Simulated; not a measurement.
# Na2WO4 (Fd-3m): H_O, q = −1, part 2 of 2

Wanted: the geometry of H_O at charge −1 in Na2WO4 (Fd-3m), and the states that it brings. We take a cell of 56 host atoms with 1 O taken out and 1 H put in.

Plane-wave PAW DFT, PBEsol; relaxation and single points of a defect supercell at fixed charge in a uniform background.

So far: The starting structure; Geometry, PBEsol.

**2. Geometry, PBEsol (continued)**

Level of this step: plane-wave PAW DFT, PBEsol; relaxation of all atoms of a defect supercell at fixed charge in a uniform background.

The steps of the relaxation:

| step | energy less that of the first step (eV) | largest force component (eV/Å) |
| --- | --- | --- |
| 1 | 0.0000 | 4.2467 |
| 2 | -1.3066 | 0.9405 |
| 3 | -1.6109 | 1.6824 |
| 4 | -1.8501 | 0.6309 |
| 5 | -2.0000 | 0.5069 |
| 6 | -2.1221 | 0.9898 |
| 7 | -2.2550 | 0.9224 |
| 8 | -2.4017 | 0.3724 |
| 9 | -2.5289 | 0.5474 |
| 10 | -2.6353 | 0.6528 |
| 11 | -2.6631 | 0.2423 |
| 12 | -2.6696 | 0.1734 |
| 13 | -2.6741 | 0.0780 |
| 14 | -2.6756 | 0.0220 |
| 15 | -2.6757 | 0.0080 |

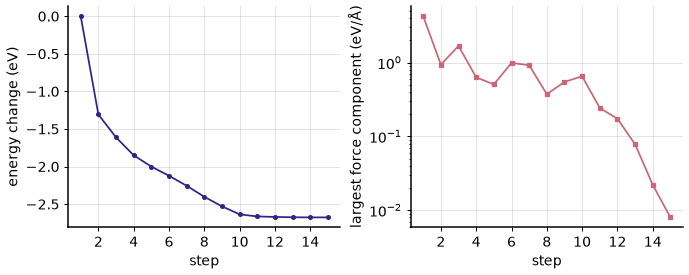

Energy and largest force along the relaxation.

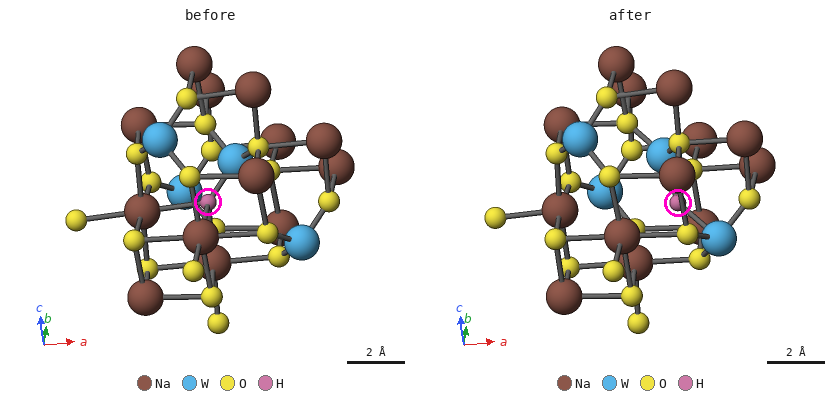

Before and after: the atoms that start within 5 Å of the centre. H53, which moves most, is ringed if it is among them.

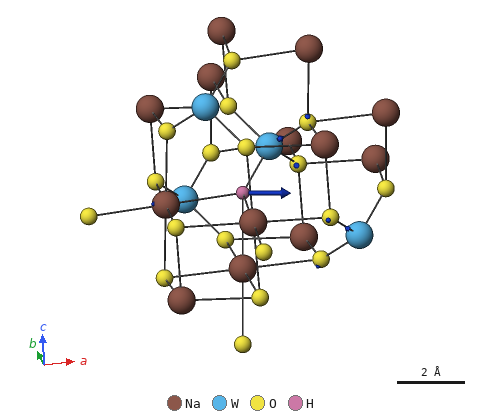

Displacements in the relaxation from the typed sites near the centre, scaled, the mean shift taken out; the longest in the cell stands for 1.72 Å.

The atoms that moved most (Å, from the sites as typed, ahead of the random displacement, the mean shift of all atoms taken out):

| atom | dx | dy | dz | length |
| --- | --- | --- | --- | --- |
| H53 | 1.710 | -0.133 | -0.134 | 1.721 |
| W24 | 0.253 | 0.105 | 0.105 | 0.293 |
| W19 | -0.180 | 0.099 | 0.099 | 0.227 |
| O27 | -0.126 | 0.097 | 0.097 | 0.186 |
| O52 | -0.011 | 0.160 | -0.088 | 0.183 |
| O47 | -0.011 | -0.088 | 0.160 | 0.183 |
| O31 | -0.058 | -0.005 | -0.120 | 0.134 |
| O35 | -0.058 | -0.120 | -0.004 | 0.133 |

The largest force component ends at 0.0080 eV/Å, within the tolerance of 0.02 eV/Å. The energy fell by 2.68 eV, counted from the randomly displaced start.

Neighbours of H53 at the end:

| atom | distance (Å) |
| --- | --- |
| W24 | 1.846 |
| W19 | 2.017 |
| O31 | 2.321 |
| O35 | 2.322 |
| O52 | 2.382 |
| O47 | 2.383 |
| O39 | 2.569 |
| Na9 | 2.925 |
| Na5 | 2.925 |

**3. Levels and charges at this geometry**

Defect states can disperse in a cell of this size, so the energy is taken again at a 2×2×2 shifted mesh, on the relaxed structure. This run also reports how far each state near the gap is spread.

The sampling is now a 2×2×2 shifted mesh.

Input file qm1.point/input.yaml:

```yaml
crystal:
  checkpoint: "../qm1.relax.run"
  host: checkpoint
total_charge: -1
basis:
  ecutwfc: 420
  xc_grid: 2
hamiltonian:
  xc: pbesol
kpoints:
  mp_grid: { grid: [2, 2, 2], shift: [0.5, 0.5, 0.5] }
scf:
  occupations: { method: fermi_dirac, width: 0.01 }
  max_iter: 60
output:
  forces: true
  eigenvalues: true
  charged_corrections:
    epsilon: 2.87
    static_epsilon: 6.09
    defect_position: [0.386712, 0.386712, 0.386712]
  eigenstates: { localisation: true }
  populations: true
  band_densities: [{ bands: [v1, v1] }, { bands: [c1, c1] }]
  write_density: true
  write_potential: true
  volumetric_format: npy
  elf: true
checkpoint:
  read: "../qm1.relax.run"
  write: "../qm1.point.run"
  compress: false
  write_wavefunctions: false
  write_every: 100000
```

Command:

```bash
$ dft run input.yaml --threads 4 --pin off --max-ram 7536MiB --backend cpu --events-out ev --progress --plain --runs-dir out
```

Numbers of over 12 decimals in the logs are rounded to 6 here.

The program printed:

```text
[...]
crystal.checkpoint: the structure is that of <dir>, a `relax` run, at its step 15: its result, under pbesol at a charge of -1 e; 56 atoms read, 0 with a starting moment; crystal.structure_sha256 for this input is
[...]
Crystal: 56 atoms, lattice volume = 755.835 Å³
Basis set: ecut = 420 eV, 14771 PW (Γ), exchange–correlation on 128×128×128 points (8 copies of the dense FFT grid, shifted against one another)
Bands: 278, of which v1, the nominal top of the filled ones, is band 222 counted from 1 (221 counted from 0)
Symmetry: 1 space group operations
[...]
k-points: 4 of 8 (time reversal used)
[...]
Stability of the state it starts from, as read at its close in the unpolarized treatment: not read negative (Ritz values of 1 − χ₀K, real part plus size of imaginary part, from 1.0 to 1.2, by its mixing steps under no symmetry)
[...]
iter 1 solved again at ethr=6.29e-7 eV; its pass at ethr=3.10e-3 eV (dr2=2.79e-3 eV) is discarded
[...]
SCF iter   7: F=-123096.835658 eV  HF=-123096.835658 eV  |F-HF|=2.05e-9  |Δ(HF+E_count)|=   9.81e-9  Δρ=1.54e-6  dr2=2.23e-8  ethr=2.25e-11  ⟨swp⟩=8.0  Hψ=6124  notcnv=0
SCF 1 converged in 7 iterations: F = -123096.835658 eV  dr2 = 2.23e-8
[...]
SCF converged after 7 iterations
Free energy (F): -123096.835658 eV
[...]
Internal energy: -123096.835658 eV  (E = F + TS)
E sigma→0 (E₀):  -123096.835658 eV
Fermi energy:    8.631718 eV
[...]
--- Forces (eV/Å), atoms counted from 1 ---
  atom   1  Na     0.00212542     0.00143753     0.00155038
  atom   2  Na     0.00019815    -0.00045890    -0.00080777
  [... 2 atoms left out ...]
  atom   5  Na    -0.00219246    -0.00460479     0.00253661
  [... 3 atoms left out ...]
  atom   9  Na    -0.00128435     0.00229045    -0.00396320
  [... 14 atoms left out ...]
  atom  24  W     -0.00069901     0.00520246     0.00537167
  [... 4 atoms left out ...]
  atom  29  O     -0.01236831     0.00205895     0.00217588
  [... 4 atoms left out ...]
  atom  34  O     -0.01207482     0.00188683     0.00146608
  [... 7 atoms left out ...]
  atom  42  O      0.00498630    -0.00125938    -0.00168828
  [... 4 atoms left out ...]
  atom  47  O     -0.00381158     0.00971393    -0.00917240
  [... 4 atoms left out ...]
  atom  52  O     -0.00288619    -0.00718584     0.00816698
  atom  53  H     -0.00307480     0.00336379     0.00593077
  [... 3 atoms left out ...]
  max |Σ_I F_I| component: 5.17e-5 eV/Å
--- Charged-cell corrections in eV (Makov–Payne, q = -1.000 e, ε = 2.870 of the electrons, 6.090 with the ions) ---
[...]
E_corr1          = +0.781392  (monopole, q²α_M/2εL)
  F Makov-Payne    = n/a  (the rows are of the electrons' constant alone; dft place-levels tells what screens the charge)
[...]
--- Band table (eV) ---
[...]
[... further k-points left out ...]
--- Löwdin populations: 56 sites ---
  site symbol       q [e]
     0     Na      8.2995
     1     Na      8.2679
  [... 2 atoms left out ...]
     4     Na      8.2860
  [... 3 atoms left out ...]
     8     Na      8.2859
  [... 14 atoms left out ...]
    23      W     12.9817
  [... 4 atoms left out ...]
    28      O      6.7449
  [... 4 atoms left out ...]
    33      O      6.7449
  [... 7 atoms left out ...]
    41      O      6.8043
  [... 4 atoms left out ...]
    46      O      6.7851
  [... 4 atoms left out ...]
    51      O      6.7851
    52      H      1.3006
  [... 3 atoms left out ...]
  spilling = 0.004682 (of n_electrons = 444.000000)
--- Band densities, each state counted as filled ---
  window                                       electrons  max residual (eV)  cut levels
  bands: [v1, v1]                               2.000000             1.6e-9           0
  bands: [c1, c1]                               2.000000             7.7e-5           0
```

It took 60 s on 4 threads of Arm Neoverse V1, shared host; peak memory 3.8 GiB.

Under PBEsol at a 2×2×2 shifted mesh the largest force component on this structure is 0.03 eV/Å.

States next to the filling edge at the first k-point, on the run's own zero (eigenstates.tsv). The participation number counts the atoms that a state is spread over, of 56; bands count from 0.

| spin | band | energy (eV) | occupation | participation | largest share on | share |
| --- | --- | --- | --- | --- | --- | --- |
| both | 216 | 4.357 | 2.00 | 8.8 | O27 | 0.22 |
| both | 217 | 4.442 | 2.00 | 4.9 | O27 | 0.39 |
| both | 218 | 4.466 | 2.00 | 7.2 | O39 | 0.25 |
| both | 219 | 4.598 | 2.00 | 4.1 | O42 | 0.41 |
| both | 220 | 5.383 | 2.00 | 6.4 | H53 | 0.32 |
| both | 221 | 7.868 | 2.00 | 4.3 | W24 | 0.45 |
| both | 222 | 9.389 | 0.00 | 18.5 | W19 | 0.13 |
| both | 223 | 9.415 | 0.00 | 16.7 | W22 | 0.13 |
| both | 224 | 9.427 | 0.00 | 13.1 | W23 | 0.22 |
| both | 225 | 9.467 | 0.00 | 16.0 | W18 | 0.15 |
| both | 226 | 9.492 | 0.00 | 22.8 | W23 | 0.11 |

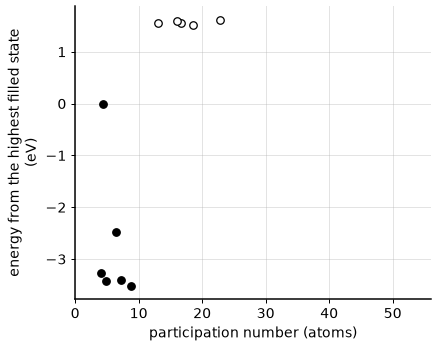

States next to the filling edge at the first k-point: energy against spread. Filled marks are occupied, open marks empty.

Under PBEsol at the first k-point of a 2×2×2 shifted mesh, the highest filled state is spread over 4 of 56 atoms, and the lowest empty one, 1.52 eV above it, is spread over 19 of 56 atoms.

Valence electrons by atom (Löwdin), nearest atoms first, with the excess over far atoms of the same element, which can also hold differences between inequivalent host sites (the log counts sites from 0):

| atom | distance from the centre (Å) | electrons | excess |
| --- | --- | --- | --- |
| H53 | 1.73 | 1.301 | - |
| W24 | 2.05 | 12.982 | 0.702 |
| Na9 | 2.43 | 8.286 | 0.016 |
| Na5 | 2.44 | 8.286 | 0.016 |
| Na1 | 2.51 | 8.299 | 0.030 |
| O42 | 2.90 | 6.804 | 0.064 |
| O52 | 3.02 | 6.785 | 0.045 |
| O47 | 3.03 | 6.785 | 0.045 |

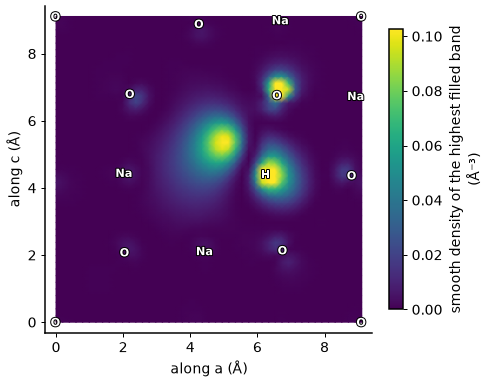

Smooth density of the highest filled band in the ac plane at fractional y = 0.387, through the centre, with atoms of Na and O and H within 0.45 Å of it.

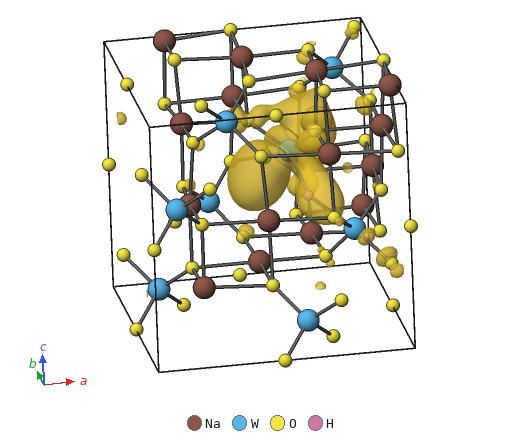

Surface of smooth density of the highest filled band = 0.019 Å⁻³, which holds about 70 % of the integral of its size. Bonds to atoms that aren't drawn are left out.

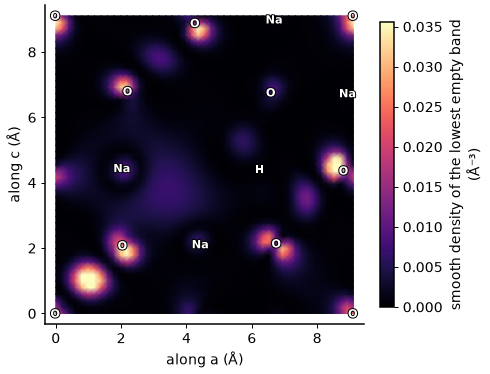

Smooth density of the lowest empty band in the ac plane at fractional y = 0.387, through the centre, with atoms of Na and O and H within 0.45 Å of it.

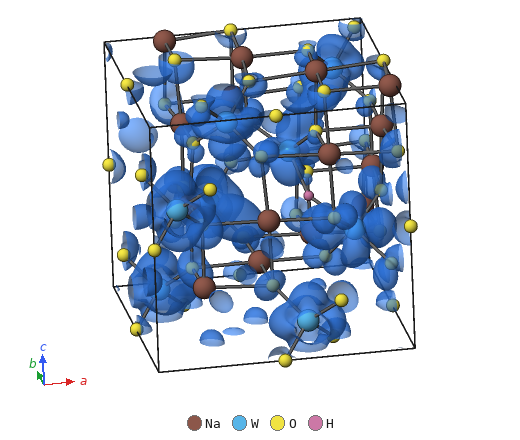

Surface of smooth density of the lowest empty band = 0.0054 Å⁻³, which holds about 70 % of the integral of its size. Bonds to atoms that aren't drawn are left out.

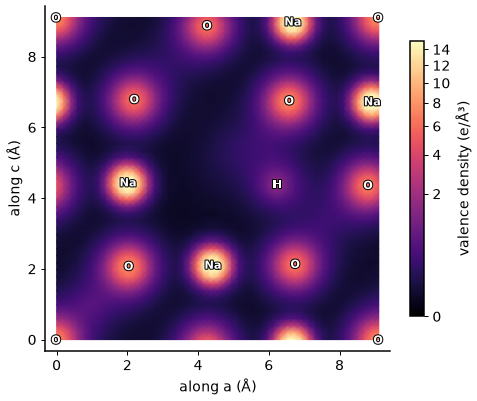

Valence density in the ac plane at fractional y = 0.387, through the centre, with atoms of Na and O and H within 0.45 Å of it. It is the smooth field of the valence electrons, not physical close to the nuclei. The colour scale is stretched toward low values.

From the caveats of place-levels on the PBEsol run of this state at a 2×2×2 shifted mesh, each cut to its opening words:

- charge −1: its alignment with the host at atomic sites is doubtful: the mean over the far sites moves by +0.1779 eV from their farther parts to their nearer, more than [...]
- charge −1: its displacements don't fall off away from the defect: farther atoms stand 0.056 Å off the host's places

**4. Outcome**

```
charge                                                                 : −1
total moment                                                           : none, the run has no spin polarisation
energy gained in the first finished relaxation of this state as set up : 2.68 eV, from the randomly displaced start
largest displacement from the ideal sites                              : 1.72 Å
neighbours of H53                                                      : W 1.85, W 2.02, O 2.32, O 2.32, O 2.38, O 2.38 Å
correction by place-levels, image charge and alignment (PBEsol)        : 0.38 eV
move of H53 off its site                                               : 1.72 Å
highest filled state at the first k-point                              : spread over 4 of 56 atoms
lowest empty state at the first k-point                                : 1.52 eV above it, spread over 19 of 56 atoms
```

At charge −1 the cell relaxes by 2.68 eV from its start (a figure that depends in part on that start) in its first finished relaxation; after the last one (PBEsol) atoms stand up to 1.72 Å from the ideal sites; at the first k-point the highest filled state is spread over 4 of 56 atoms and the lowest empty one lies 1.52 eV above it. place-levels (PBEsol) holds charge −1 at 0 μB, and puts (0/−1) at 4.28 eV above the valence top, with a gap of 4.98 eV. The energy fell by 2.676 eV from the randomly displaced start; against the sites as typed, H53 ends farthest off, by 1.72 Å, once the mean shift is taken out. H53 ends 1.73 Å from where it was put, so the defect's name tells the start alone. Against a neutral run at the same places, place-levels reads the difference in charge as narrow (1.35 Å where it is widest against the cell, wide from 1.58 Å); the carrier so read can be that of either run. Keep in mind: PBEsol makes the gap too small and tends to spread out bound carriers; spin–orbit coupling, which can matter with heavy atoms, is left out.

[Logs are printed without paths, hosts, clocks, repeated set-up lines and the standing remarks that a program may print on its own settings, such as how far it seeks lower states.]

[Hosts, paths, dates, database ids (printed as entryN), source tags and the programs' standing remarks are cut or masked in the printed files.]

[A defect's name tells the site on which it was built; relaxed atoms can leave that site.]

[For some hosts the program warned that the k-mesh of the response run may be too coarse for force constants and the static dielectric constant; such warnings are not shown here.]
